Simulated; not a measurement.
# SiN2H (quartet): trial inputs and their diagnosis

4 inputs are run for SiN2H (quartet) as typed; the log has to tell whether the result can be used and what must change.

Computed with an electronic-structure code, Gaussian basis. Level: the settings change from run to run.

25 further runs of the same task are left out: 5 for a known fault of the program, 8 that didn't finish, 12 set aside as unsound or not needed. Runs told in other sessions of the task aren't counted.

### 1 The system

The geometry is a PBE0/def2-TZVP stationary point (not a proven minimum).

4 atoms, charge 0, spin multiplicity 4.

Atoms are counted from 1 here; the program's logs count them from 0.

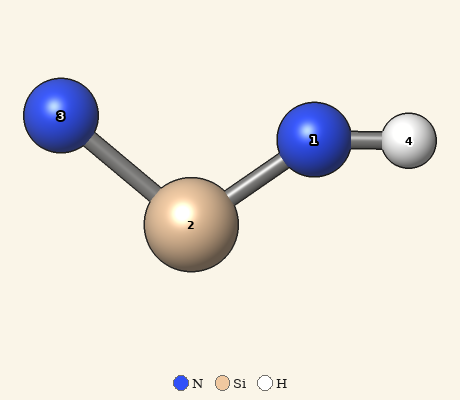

The structure; nitrogen blue, silicon light orange, hydrogen white; atoms are numbered from 1 in the order of the file.

Coordinates:

| atom | x (Å) | y (Å) | z (Å) |
| --- | --- | --- | --- |
| N1 | 0.00000 | -0.48497 | 1.25408 |
| Si2 | 0.00000 | 0.52424 | 0.01875 |
| N3 | 0.00000 | -0.52637 | -1.45410 |
| H4 | 0.00000 | -0.55352 | 2.25705 |

### 2 Try 1

in.yaml

```yaml
crystal:
  periodic: [false, false, false]
  atoms:
    - {symbol: N, position_ang: [0.000000, -0.484969, 1.254083]}
    - {symbol: Si, position_ang: [0.000000, 0.524235, 0.018749]}
    - {symbol: N, position_ang: [0.000000, -0.526367, -1.454098]}
    - {symbol: H, position_ang: [0.000000, -0.553520, 2.257049]}
basis:
  gaussian: {orbitals: STO-3G}
magnetization: {spin_polarized: false, initial_magnetization: 3}
correlation: {method: fic_mrcisd_q, electrons: outside_noble_gas, active_space: {window: {electrons: 3, orbitals: 4}, states: [{multiplicity: 4, weights: [0.5, 1, 0.5, 1]}]}}
```

Command:

```sh
dft run in.yaml --threads 1 --pin off --events-out ev --progress --plain --max-ram 2393MiB
```

What it wrote:

```text
Functional definition: HF
  name "HF"
  cite "Fock, Z. Phys. 61, 126 (1930) doi:10.1007/BF01340294"
  parent pbe
  exchange = exact_x
  correlation = 0
353 factors; integrals over basis functions are off by at most 2.7e-8 eV
mean field evaluation 1: about -10705.3894 eV, gradient 2.2e1 eV
mean field evaluation 2: about -10705.4292 eV, gradient 2.2e1 eV
mean field evaluation 4: about -10708.3128 eV, gradient 2.6e0 eV
mean field evaluation 8: about -10708.8561 eV, gradient 2.1e0 eV
mean field evaluation 16: about -10708.9100 eV, gradient 1.1e-5 eV
mean field evaluation 32: about -10706.5412 eV, gradient 7.1e0 eV
mean field evaluation 64: about -10708.6793 eV, gradient 2.6e0 eV
mean field evaluation 96: about -10707.3608 eV, gradient 2.6e0 eV
mean field evaluation 128: about -10706.7604 eV, gradient 2.2e1 eV
mean field -10708.91004154 eV, -393.5451852666 hartree, gradient 2.4e-6 eV, S^2 3.750000; 13 other end points of the search recorded, 0 dependent functions left out
[... 1 line left out ...]
state -10707.49263330 eV, -393.4930964747 hartree
state -10702.89400893 eV, -393.3241001460 hartree
state -10699.38803403 eV, -393.1952579450 hartree
state -10698.98801110 eV, -393.1805573732 hartree
contracted CI cycle   1: correlation 0.00000000 eV, 0.0000000000 hartree, residual 1.31e1 eV
contracted CI cycle   2: correlation -4.08480301 eV, -0.1501137419 hartree, residual 3.58e0 eV
contracted CI cycle   3: correlation -4.46203691 eV, -0.1639768319 hartree, residual 1.48e0 eV
contracted CI cycle   4: correlation -4.54490342 eV, -0.1670221202 hartree, residual 7.42e-1 eV
contracted CI cycle   5: correlation -4.56961104 eV, -0.1679301084 hartree, residual 3.81e-1 eV
contracted CI cycle   6: correlation -4.57653717 eV, -0.1681846391 hartree, residual 2.14e-1 eV
contracted CI cycle   7: correlation -4.57824073 eV, -0.1682472436 hartree, residual 9.82e-2 eV
contracted CI cycle   8: correlation -4.57857649 eV, -0.1682595826 hartree, residual 4.62e-2 eV
contracted CI cycle   9: correlation -4.57865546 eV, -0.1682624847 hartree, residual 2.30e-2 eV
contracted CI cycle  10: correlation -4.57867851 eV, -0.1682633318 hartree, residual 1.15e-2 eV
contracted CI cycle  11: correlation -4.57868380 eV, -0.1682635261 hartree, residual 5.40e-3 eV
contracted CI cycle  12: correlation -4.57868473 eV, -0.1682635604 hartree, residual 2.31e-3 eV
contracted CI cycle  13: correlation -4.57868490 eV, -0.1682635667 hartree, residual 9.82e-4 eV
contracted CI cycle  14: correlation -4.57868494 eV, -0.1682635679 hartree, residual 4.03e-4 eV
contracted CI cycle  15: correlation -4.57868494 eV, -0.1682635681 hartree, residual 2.05e-4 eV
state -10707.49263330 eV, -393.4930964747 hartree; corrected -10712.97334751 eV, -393.6945090068 hartree
contracted CI cycle   1: correlation 0.00000000 eV, 0.0000000000 hartree, residual 1.32e1 eV
contracted CI cycle   2: correlation -4.22000160 eV, -0.1550821984 hartree, residual 4.62e0 eV
contracted CI cycle   3: correlation -4.88991291 eV, -0.1797009849 hartree, residual 1.79e0 eV
contracted CI cycle   4: correlation -5.03430062 eV, -0.1850071355 hartree, residual 8.86e-1 eV
contracted CI cycle   5: correlation -5.06041380 eV, -0.1859667771 hartree, residual 3.58e-1 eV
contracted CI cycle   6: correlation -5.06537199 eV, -0.1861489873 hartree, residual 2.06e-1 eV
contracted CI cycle   7: correlation -5.06751449 eV, -0.1862277227 hartree, residual 1.45e-1 eV
contracted CI cycle   8: correlation -5.06887289 eV, -0.1862776430 hartree, residual 1.31e-1 eV
contracted CI cycle   9: correlation -5.07009969 eV, -0.1863227270 hartree, residual 1.31e-1 eV
contracted CI cycle  10: correlation -5.07114753 eV, -0.1863612344 hartree, residual 1.06e-1 eV
contracted CI cycle  11: correlation -5.07157934 eV, -0.1863771030 hartree, residual 6.60e-2 eV
contracted CI cycle  12: correlation -5.07176268 eV, -0.1863838408 hartree, residual 4.17e-2 eV
contracted CI cycle  13: correlation -5.07185800 eV, -0.1863873436 hartree, residual 3.35e-2 eV
[... 571 lines left out ...]
contracted CI cycle 261: correlation -4.90620249 eV, -0.1802996158 hartree, residual 1.33e0 eV
contracted CI cycle 262: correlation 6.21126818 eV, 0.2282598955 hartree, residual 1.68e1 eV
contracted CI cycle 263: correlation -4.90620249 eV, -0.1802996158 hartree, residual 1.33e0 eV
contracted CI cycle 264: correlation 6.21126818 eV, 0.2282598955 hartree, residual 1.68e1 eV
contracted CI cycle 265: correlation -4.90620249 eV, -0.1802996158 hartree, residual 1.33e0 eV
contracted CI cycle 266: correlation 6.21126818 eV, 0.2282598955 hartree, residual 1.68e1 eV
contracted CI cycle 267: correlation -4.90620249 eV, -0.1802996158 hartree, residual 1.33e0 eV
contracted CI cycle 268: correlation 6.21126818 eV, 0.2282598955 hartree, residual 1.68e1 eV
contracted CI cycle 269: correlation -4.90620249 eV, -0.1802996158 hartree, residual 1.33e0 eV
contracted CI cycle 270: correlation 6.21126818 eV, 0.2282598955 hartree, residual 1.68e1 eV
contracted CI cycle 271: correlation -4.90620249 eV, -0.1802996158 hartree, residual 1.33e0 eV
contracted CI cycle 272: correlation 6.21126818 eV, 0.2282598955 hartree, residual 1.68e1 eV
contracted CI cycle 273: correlation -4.90620249 eV, -0.1802996158 hartree, residual 1.33e0 eV
contracted CI cycle 274: correlation 6.21126818 eV, 0.2282598955 hartree, residual 1.68e1 eV
contracted CI cycle 275: correlation -4.90620249 eV, -0.1802996158 hartree, residual 1.33e0 eV
contracted CI cycle 276: correlation 6.21126818 eV, 0.2282598955 hartree, residual 1.68e1 eV
contracted CI cycle 277: correlation -4.90620249 eV, -0.1802996158 hartree, residual 1.33e0 eV
contracted CI cycle 278: correlation 6.21126818 eV, 0.2282598955 hartree, residual 1.68e1 eV
contracted CI cycle 279: correlation -4.90620249 eV, -0.1802996158 hartree, residual 1.33e0 eV
contracted CI cycle 280: correlation 6.21126818 eV, 0.2282598955 hartree, residual 1.68e1 eV
contracted CI cycle 281: correlation -4.90620249 eV, -0.1802996158 hartree, residual 1.33e0 eV
contracted CI cycle 282: correlation 6.21126818 eV, 0.2282598955 hartree, residual 1.68e1 eV
contracted CI cycle 283: correlation -4.90620249 eV, -0.1802996158 hartree, residual 1.33e0 eV
contracted CI cycle 284: correlation 6.21126818 eV, 0.2282598955 hartree, residual 1.68e1 eV
contracted CI cycle 285: correlation -4.90620249 eV, -0.1802996158 hartree, residual 1.33e0 eV
contracted CI cycle 286: correlation 6.21126818 eV, 0.2282598955 hartree, residual 1.68e1 eV
contracted CI cycle 287: correlation -4.90620249 eV, -0.1802996158 hartree, residual 1.33e0 eV
contracted CI cycle 288: correlation 6.21126818 eV, 0.2282598955 hartree, residual 1.68e1 eV
contracted CI cycle 289: correlation -4.90620249 eV, -0.1802996158 hartree, residual 1.33e0 eV
contracted CI cycle 290: correlation 6.21126818 eV, 0.2282598955 hartree, residual 1.68e1 eV
contracted CI cycle 291: correlation -4.90620249 eV, -0.1802996158 hartree, residual 1.33e0 eV
contracted CI cycle 292: correlation 6.21126818 eV, 0.2282598955 hartree, residual 1.68e1 eV
contracted CI cycle 293: correlation -4.90620249 eV, -0.1802996158 hartree, residual 1.33e0 eV
contracted CI cycle 294: correlation 6.21126818 eV, 0.2282598955 hartree, residual 1.68e1 eV
contracted CI cycle 295: correlation -4.90620249 eV, -0.1802996158 hartree, residual 1.33e0 eV
contracted CI cycle 296: correlation 6.21126818 eV, 0.2282598955 hartree, residual 1.68e1 eV
contracted CI cycle 297: correlation -4.90620249 eV, -0.1802996158 hartree, residual 1.33e0 eV
contracted CI cycle 298: correlation 6.21126818 eV, 0.2282598955 hartree, residual 1.68e1 eV
contracted CI cycle 299: correlation -4.90620249 eV, -0.1802996158 hartree, residual 1.33e0 eV
contracted CI cycle 300: correlation 6.21126818 eV, 0.2282598955 hartree, residual 1.68e1 eV
state -10698.98801110 eV, -393.1805573732 hartree; corrected -10684.12109373 eV, -392.6342082372 hartree
WARN: the results are in doubt because the state at -10699.38803403 eV, -393.1952579450 hartree has the weight 0.50 in contracted CI; more orbitals belong in the active space
WARN: the results are in doubt because the states' residual is 1.6e1 eV, above 1.9e-3 eV
WARN: the results are in doubt because the state at -10698.98801110 eV, -393.1805573732 hartree has the weight 0.42 in contracted CI; more orbitals belong in the active space
WARN: the results are in doubt because the states' residual is 1.7e1 eV, above 1.9e-3 eV
Total energy: -10698.20298067 eV, -393.1517080372 hartree
In doubt: the state at -10699.38803403 eV, -393.1952579450 hartree has the weight 0.50 in contracted CI; more orbitals belong in the active space
In doubt: the states' residual is 1.6e1 eV, above 1.9e-3 eV
In doubt: the state at -10698.98801110 eV, -393.1805573732 hartree has the weight 0.42 in contracted CI; more orbitals belong in the active space
In doubt: the states' residual is 1.7e1 eV, above 1.9e-3 eV
```

Wall time 4.8 s (1 thread of Arm Neoverse V1, shared host).

What is wrong: The run did not converge.

### 3 Try 2

in.yaml

```yaml
crystal:
  periodic: [false, false, false]
  atoms:
    - {symbol: N, position_ang: [0.000000, -0.484969, 1.254083]}
    - {symbol: Si, position_ang: [0.000000, 0.524235, 0.018749]}
    - {symbol: N, position_ang: [0.000000, -0.526367, -1.454098]}
    - {symbol: H, position_ang: [0.000000, -0.553520, 2.257049]}
basis:
  gaussian: {orbitals: cc-pVDZ}
magnetization: {spin_polarized: false, initial_magnetization: 3}
hamiltonian: {pseudopotentials: {relativity: none}}
correlation: {method: mp2, electrons: outside_noble_gas}
nroots: 3
output: {forces: true}
```

Same command.

What it wrote:

```text
Error: YAML parse error: error: line 13 column 1: unknown field `nroots`, expected one of crystal, accuracy, basis, kpoints, hamiltonian, magnetization, projection, total_charge, correlation, batch, efield, external_charges, scf, relax, neb, saddle, md, ramp, phonons, dielectric, real_time, elastic, magnetic_configurations, gw, evaluate, workflow, output, checkpoint, execution
  --> <input>:13:1
   |
11 | hamiltonian: {pseudopotentials: {relativity: none}}
12 | correlation: {method: mp2, electrons: outside_noble_gas}
13 | nroots: 3
   | ^ unknown field `nroots`, expected one of crystal, accuracy, basis, kpoints, hamiltonian, magnetization, projection, total_charge, correlation, batch, efield, external_charges, scf, relax, neb, saddle, md, ramp, phonons, dielectric, real_time, elastic, magnetic_configurations, gw, evaluate, workflow, output, checkpoint, execution
14 | output: {forces: true}
   |
```

It took 0.03 s on 1 thread of Arm Neoverse V1, shared host.

What is wrong: The run was refused. The input holds a key that the program doesn't read here. To mend it, remove it or spell it as the reference does.

### 4 Try 3

in.yaml

```yaml
crystal:
  periodic: [false, false, false]
  atoms:
    - {symbol: N, position_ang: [0.000000, -0.484969, 1.254083]}
    - {symbol: Si, position_ang: [0.000000, 0.524235, 0.018749]}
    - {symbol: N, position_ang: [0.000000, -0.526367, -1.454098]}
    - {symbol: H, position_ang: [0.000000, -0.553520, 2.257049]}
basis:
  gaussian: {orbitals: cc-pVDZ}
magnetization: {spin_polarized: false, initial_magnetization: 3}
correlation: {method: sc_nevpt2, electrons: all, active_space: {window: {electrons: 5, orbitals: 5}, states: [{multiplicity: 4, irrep: E1u, weights: [1]}]}}
scf: {lower_state_search: off}
```

Launched as before.

What it wrote:

```text
Functional definition: HF
  name "HF"
  cite "Fock, Z. Phys. 61, 126 (1930) doi:10.1007/BF01340294"
  parent pbe
  exchange = exact_x
  correlation = 0
these checks for a lower state are left out or cut short: stability, starts, cluster_reference, orbital_swaps, neighbouring_geometries, increment
the irreps are read with x along [0.000, 1.000, 0.000], y along [0.000, 0.000, 1.000] and z along [1.000, 0.000, 0.000] of the geometry given
963 factors; integrals over basis functions are off by at most 1.4e-7 eV
mean field evaluation 1: about -10833.7308 eV, gradient 3.4e1 eV
mean field evaluation 2: about -10833.7360 eV, gradient 3.4e1 eV
mean field evaluation 4: about -10837.0638 eV, gradient 9.9e0 eV
mean field evaluation 8: about -10837.5809 eV, gradient 3.3e-1 eV
mean field evaluation 16: about -10837.7412 eV, gradient 4.5e-2 eV
mean field -10837.74119048 eV, -398.2796426652 hartree, gradient 2.2e-6 eV, S^2 3.750000; 0 other end points of the search recorded, 0 dependent functions left out
reference -10837.74119048 eV, -398.2796426652 hartree; 16, 13 occupied and 35, 38 virtual orbitals, 963 factors
Error: the irrep E1u is not accepted for these orbitals, which take A', A'', or 1 to 2
```

Wall time 0.66 s (1 thread of Arm Neoverse V1, shared host).

What is wrong: The run stopped with an error. The symmetry label isn't among those of the (sub)group in which the program labels its orbitals. To mend it, name an irrep that the log lists.

### 5 Try 4

in.yaml

```yaml
crystal:
  periodic: [false, false, false]
  atoms:
    - {symbol: N, position_ang: [0.000000, -0.484969, 1.254083]}
    - {symbol: Si, position_ang: [0.000000, 0.524235, 0.018749]}
    - {symbol: N, position_ang: [0.000000, -0.526367, -1.454098]}
    - {symbol: H, position_ang: [0.000000, -0.553520, 2.257049]}
basis:
  gaussian: {orbitals: def2-SVP}
magnetization: {spin_polarized: false, initial_magnetization: 3}
correlation: {method: mp2, frozen_orbitals: {"N": 20}}
```

Launched as before.

What it wrote:

```text
Functional definition: HF
  name "HF"
  cite "Fock, Z. Phys. 61, 126 (1930) doi:10.1007/BF01340294"
  parent pbe
  exchange = exact_x
  correlation = 0
Error: "frozen_orbitals" has no count for Si
```

Run time: 0.03 s. Hardware: 1 thread of Arm Neoverse V1, shared host.

What is wrong: The run was refused. The frozen-orbital counts are incomplete or too large. Fix: leave frozen_orbitals out, or give each element a count that its core has.

### 6 Summary

| try | level | ended | cause | time |
| --- | --- | --- | --- | --- |
| 1 | MRCISD+Q(3,4)/STO-3G | not converged | see the log | 4.8 s |
| 2 | MP2 on ROHF/cc-pVDZ | refused | the input holds a key that the program doesn't read here | 0.03 s |
| 3 | NEVPT2(5,5)/cc-pVDZ | stopped by an error | the symmetry label isn't among those of the (sub)group in which the program labels its orbitals | 0.66 s |
| 4 | MP2 on ROHF/def2-SVP | refused | the frozen-orbital counts are incomplete or too large | 0.03 s |

1 not converged, 2 refused, 1 stopped by an error.
